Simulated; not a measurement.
# Run report: Sn₂Ir, single-point calculation

- system: Sn₂Ir (Fm-3m, 3 atoms in the cell)
- method: DFT, r2SCAN, plane waves, PAW, no spin polarisation

The structure derives from an entry of the Crystallography Open Database. Figures and captions count atoms from 1; the log counts them from 0 in places.

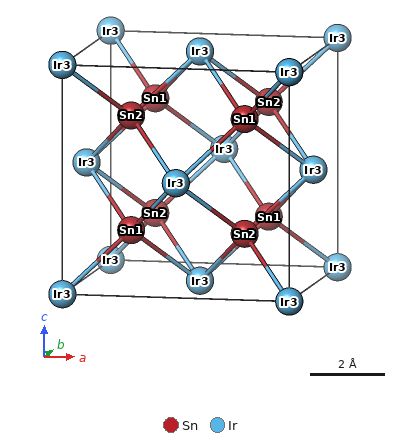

The structure (ball-and-stick view of the cell 4 times as large as that of the calculation, set on its symmetry axes, seen slightly off an axis; atoms are numbered from 1 in the order of the input). An atom can appear more than once, as a periodic image.

### The input
```yaml
crystal:
  lattice:
    - [0.0, 3.1690008029, 3.1690008029]
    - [3.1690008029, 0.0, 3.1690008029]
    - [3.1690008029, 3.1690008029, 0.0]
  atoms:
    - { symbol: Sn, position: [0.25, 0.25, 0.25] }
    - { symbol: Sn, position: [0.75, 0.75, 0.75] }
    - { symbol: Ir, position: [0.0, 0.0, 0.0] }
basis:
  ecutwfc: 500
  ecutrho_ratio: 4
kpoints:
  mp_grid: { grid: [10, 10, 10] }
hamiltonian:
  xc: r2scan
scf:
  occupations: { method: gaussian, width: 0.05 }
  algorithm: direct_min
output:
  forces: true
  stress: true
```

Run on 4 threads of Arm Neoverse V1, 24 GiB of memory available, shared host.

Launched with:
```bash
dft run input.yaml --threads 4 --pin off --max-ram 9216MiB --backend cpu --events-out ev --progress --plain --runs-dir out
```

### What the program printed
```
Engine: dft, aarch64-unknown-linux-gnu
Pseudopotentials: kind: paw
Pseudopotential: Sn, paw, valence charge 14, recommended cutoff 500 eV (meta_gga), Sn.paw
Pseudopotential: Ir, paw, valence charge 17, recommended cutoff 500 eV (meta_gga), Ir.paw
Functional definition: r2SCAN
  parameter k0 = 0.174
  parameter k1 = 0.065
  parameter a1 = 4.9479
  exchange = r2scan_x(k0 = k0, k1 = k1, a1 = a1)
  correlation = r2scan_c
Crystal: 3 atoms, lattice volume = 63.650 Å³
Basis set: ecut = 500 eV, 1639 PW (Γ), exchange–correlation on 144×144×144 points (64 copies of the dense FFT grid, shifted against one another)
Bands: 27, of which v1, the nominal top of the filled ones, is band 23 counted from 1 (22 counted from 0)
Symmetry: 48 space group operations
Space group: Fm-3m (ITA 225), of the structure as read, at distance tolerance 4.0e-5 Å
k-points: 47 of 1000
Non-local potential: Sn, projectors of the file, l = 0: 2, l = 1: 2, l = 2: 2, l = 3: 2
Non-local potential: Ir, projectors of the file, l = 0: 3, l = 1: 2, l = 2: 2, l = 3: 1
PAW form: soft (Blöchl's): semilocal exchange-correlation on the pseudo side does not see the compensation charge
PAW frozen core: Sn, regenerated for the run's functional (the file was generated under x = pbe(κ = 0.804, μ = 0.2195149727645171), c = pbe(β = 0.06672455060314922))
PAW frozen core: Ir, regenerated for the run's functional (the file was generated under x = pbe(κ = 0.804, μ = 0.2195149727645171), c = pbe(β = 0.06672455060314922))
PAW one-centre angular grid: Sn, 590 points (default); XC on 249 of its mesh's 2787 points in the sphere
PAW one-centre angular grid: Ir, 590 points (default); XC on 160 Gauss nodes
Initial density: superposition of atomic densities (neutral atoms: chi_scale 0, normalization atom), corrected by the library's trained network
Initial wavefunctions: pseudopotential atomic-orbital guess
Functional: x = r2scan, c = r2scan; τ floored in thin density (d = 2e-4 eV/Å³)
SCF iter   1: F=—  HF=-24026.882733 eV  |F-HF|=—  |Δ(HF+E_count)|=         —  Δρ=1.17e-2  dr2=1.35e-1  dr2_τ=7.08e-2  ethr=1.77e-3  ⟨swp⟩=6.6  Hψ=5495  notcnv=0
preconditioner: auto → LDOS  [metal: Δε(μ)=0.020 eV  Ē_g=17.807 eV  σ=0.050 eV  W_gap=0.22  n_scr=14 (ndim 8)  ℏωp=28.3 eV  f_vac=0.036  D(μ)=2.58/eV (n_scr^D=14)  β→1.0]
iter 2 solved again at ethr=1.34e-5 eV; its pass at ethr=3.00e-4 eV (dr2=6.01e-3 eV) is discarded
SCF iter   2: F=—  HF=-24026.894811 eV  |F-HF|=—  |Δ(HF+E_count)|=   1.21e-2  Δρ=3.00e-3  dr2=5.95e-3  dr2_τ=1.28e-3  ethr=1.34e-5  ⟨swp⟩=4.0  Hψ=5773  notcnv=0  defer=6
SCF iter   3: F=—  HF=-24026.892795 eV  |F-HF|=—  |Δ(HF+E_count)|=   2.02e-3  Δρ=2.12e-4  dr2=2.26e-5  dr2_τ=4.22e-6  ethr=1.32e-5  ⟨swp⟩=2.1  Hψ=2473  notcnv=0  defer=5
SCF iter   4: F=—  HF=-24026.892840 eV  |F-HF|=—  |Δ(HF+E_count)|=   4.48e-5  Δρ=4.50e-5  dr2=1.26e-6  dr2_τ=1.26e-7  ethr=5.02e-8  ⟨swp⟩=5.0  Hψ=4085  notcnv=0  defer=2
SCF iter   5: F=—  HF=-24026.892840 eV  |F-HF|=—  |Δ(HF+E_count)|=   8.04e-8  Δρ=1.45e-5  dr2=1.23e-7  dr2_τ=2.40e-8  ethr=2.80e-9  ⟨swp⟩=3.5  Hψ=3102  notcnv=0  defer=2
SCF iter   6: F=-24026.892840 eV  HF=-24026.892840 eV  |F-HF|=8.79e-9  |Δ(HF+E_count)|=   3.57e-8  Δρ=3.26e-6  dr2=6.72e-9  dr2_τ=1.87e-10  ethr=2.73e-10  ⟨swp⟩=3.7  Hψ=2940  notcnv=0
SCF 1 converged in 6 iterations: F = -24026.892840 eV  dr2 = 6.72e-9
  Residual-converged pass: ⟨swp⟩=3.9  Hψ=2969  notcnv=0  max |occ|·‖R‖ = 6.6e-6 eV (tolerance 6.7e-6 eV)  dr2=7.56e-9  dr2_τ=2.24e-10  dr2_onsite=3.26e-9  max |Δocc| = 2.2e-9
  greatest PAW one-centre occupation: 1.002 electrons in one spin orbital (limit 2), on the Ir atom at site 2 (counted from 0), in its partial waves of l = 1
```

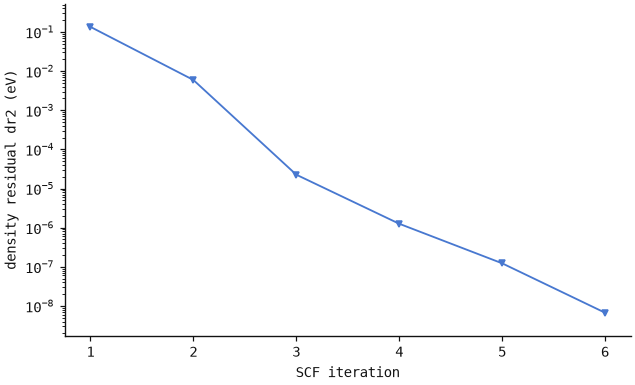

Convergence of the self-consistent field: density residual dr2 against the SCF iteration. The residual falls at every step.

```
SCF converged after 6 iterations
Stability not checked: this state was not tested for a lower state beside it, because a direct minimisation reached the state, and no test of it is asked (direct_minimisation; see scf.lower_state_search)
Free energy (F): -24026.892840 eV
Harris-Foulkes:  -24026.892840 eV  (|F-HF|=8.79e-9)
Internal energy: -24026.889885 eV  (E = F + TS)
E sigma→0 (E₀):  -24026.891362 eV
Entropy (-TS):   -0.002955 eV (-0.985 meV/atom)
Fermi energy:    14.686912 eV
--- Per-component energies (eV) ---
  E_band       = -337.533845
  E_kinetic    = 1002.282103
  E_local      = -3260.155662  (includes V_loc(G=0)·N_el)
  E_nonlocal   = 10.975156
  E_hartree    = 1699.111543
  E_xc         = -1004.723846
  E_vxc        = -543.522950  (∫ρ·V_xc dr)
  E_paw        = -17576.167886  (= ΣΔE_a)
  E_vpaw       = -979.641125  (= ΣTr[D̂ρ^β])
  E_aug_tail   = -0.000041  (compensation charges beyond the density's cutoff)
  E_vtau       = 34.308609  (kinetic-family band-sum trace: ∫τ·v_τ [+ j·A + Jᵃ·Aᵃ] dr)
  E_ewald      = -4899.364997
  E_core_change = 1.153746  (= ΣΔE_core)
  E_smearing   = -0.002955  (= −TS)
  E_closure    = -0.000000  (closes the sum)
  Σ components = -24026.892840   (vs F -24026.892840, Δ=0.00e0)
--- Forces (eV/Å), atoms counted from 1 ---
  atom   1  Sn     0.00000000     0.00000000     0.00000000
  atom   2  Sn     0.00000000    -0.00000000    -0.00000000
  atom   3  Ir     0.00000000     0.00000000     0.00000000
  max |Σ_I F_I| component: 1.85e-17 eV/Å
--- Stress (GPa, compression-positive) ---
        1.917771      -0.000000      -0.000000
       -0.000000       1.917771      -0.000000
        0.000000       0.000000       1.917771
  P = ⅓ Tr σ = 1.9178 GPa (19.178 kbar)
--- Band table (eV; the first three rows and the last of 47) ---
  k-point 0: bands = ["-78.8472", "-35.1820", "-35.1820", "-35.1820", "-7.6081", "-7.6081", "-7.4823", "-7.4823", "-7.4823", "-7.3129", "-7.3129", "-7.3129", "-7.1697", "-7.1697", "2.6386", "10.0632", "10.0632", "10.0632", "12.3739", "12.3739", "12.7640", "18.4738", "18.4738", "18.4738", "18.8754", "18.8754", "18.8754"]
  k-point 1: bands = ["-78.8472", "-35.1822", "-35.1820", "-35.1820", "-7.5976", "-7.5976", "-7.4815", "-7.4780", "-7.4780", "-7.3168", "-7.3168", "-7.3152", "-7.1809", "-7.1809", "2.7696", "9.6097", "10.1309", "10.1309", "12.3261", "12.3261", "13.2781", "16.7072", "17.7310", "17.7310", "18.9896", "19.1322", "19.1322"]
  k-point 2: bands = ["-78.8472", "-35.1826", "-35.1821", "-35.1821", "-7.5669", "-7.5669", "-7.4768", "-7.4657", "-7.4657", "-7.3281", "-7.3281", "-7.3239", "-7.2131", "-7.2131", "3.1560", "8.7374", "10.3102", "10.3102", "12.2324", "12.2324", "14.0041", "15.0904", "16.7361", "16.7361", "18.4479", "19.1624", "19.1624"]
  k-point 46: bands = ["-78.8472", "-35.1834", "-35.1829", "-35.1824", "-7.5274", "-7.4916", "-7.4812", "-7.4318", "-7.3934", "-7.3898", "-7.3667", "-7.3302", "-7.3011", "-7.2488", "6.5497", "6.9417", "8.5426", "9.7860", "12.0025", "12.1064", "12.1133", "12.5161", "13.7211", "17.5858", "19.3179", "19.8343", "21.7489"]
```

### Key numbers

| quantity | value |
| --- | --- |
| outcome | converged |
| space group (tolerance 0.01 Å) | Fm-3m (225) |
| electrons treated | 45 |
| free energy | −24026.8928 eV |
| Fermi energy | 14.687 eV |
| pressure | 1.92 GPa |
| largest force (length of the vector) | under 0.001 eV/Å |
| wall time | 13 s (CPU time 50 s) |
| peak memory | 0.69 GiB |

### Notes

Settings chosen away from the usual ones: scf.algorithm = "direct_min". Spin–orbit coupling is left out, which matters for Ir.
